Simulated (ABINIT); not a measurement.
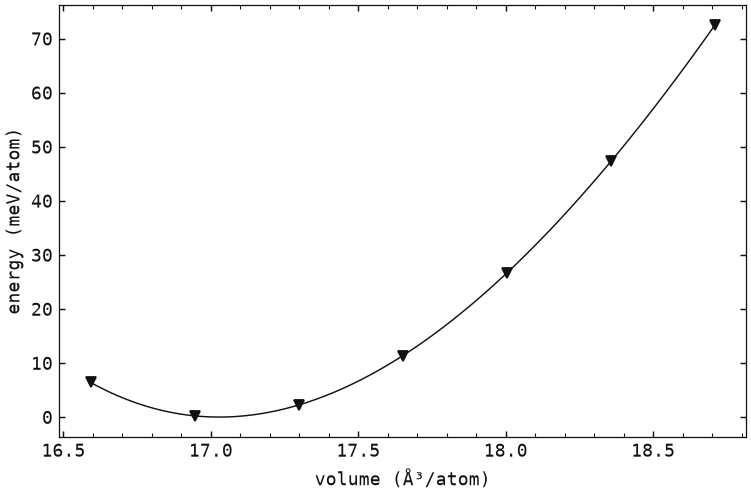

The picture above shows the energy against volume for Au, space group Cmcm (No. 63).

Structure:
```cif
data_structure
_symmetry_space_group_name_H-M 'P 1'
_symmetry_Int_Tables_number 1
_cell_length_a 2.9197
_cell_length_b 2.9197
_cell_length_c 4.8932
_cell_angle_alpha 90.000
_cell_angle_beta 90.000
_cell_angle_gamma 122.188
_cell_volume 35.30
loop_
_atom_site_label
_atom_site_type_symbol
_atom_site_fract_x
_atom_site_fract_y
_atom_site_fract_z
_atom_site_occupancy
Au1 Au 0.33467 0.66533 0.25000 1
Au2 Au 0.66533 0.33467 0.75000 1
```

How it was computed, with ABINIT 10.8.3: plane-wave DFT, no spin polarisation; energies at scaled volumes of the given cell, shape and fractions fixed, counted from the fit's minimum, third-order Birch-Murnaghan fit. Level: PBEsol.

k mesh 11×11×6; occupations Fermi–Dirac; smearing width 0.05 eV; potentials PseudoDojo NC SR PBEsol v0.4.1 standard; wave cutoff 1034 eV.

From this curve and the settings, what does the calculation give for the pressure at the same points?

The pressure falls from 4.83 GPa at volume 16.59 Å³/atom to −12.42 GPa at 18.71 Å³/atom, and changes sign near 17.03 Å³/atom.

| volume (Å³/atom) | pressure (GPa) |
| --- | --- |
| 16.59 | 4.83 |
| 16.94 | 0.84 |
| 17.30 | −2.62 |
| 17.65 | −5.62 |
| 18.00 | −8.22 |
| 18.36 | −10.47 |
| 18.71 | −12.42 |

Limits of the calculation: pressures at fixed basis lie under the slope of the energies; spin-orbit coupling left out, heavy elements; shape and atomic fractions are frozen while scaling, which makes layered, chain and framework solids too stiff.

The PBEsol equation of state behind this (2 atoms in its input) took 25 min (wall time) on one thread of Arm Neoverse V2. The command was `abinit run.abi > log 2>&1`. The host was shared with other jobs, which can slow a run.
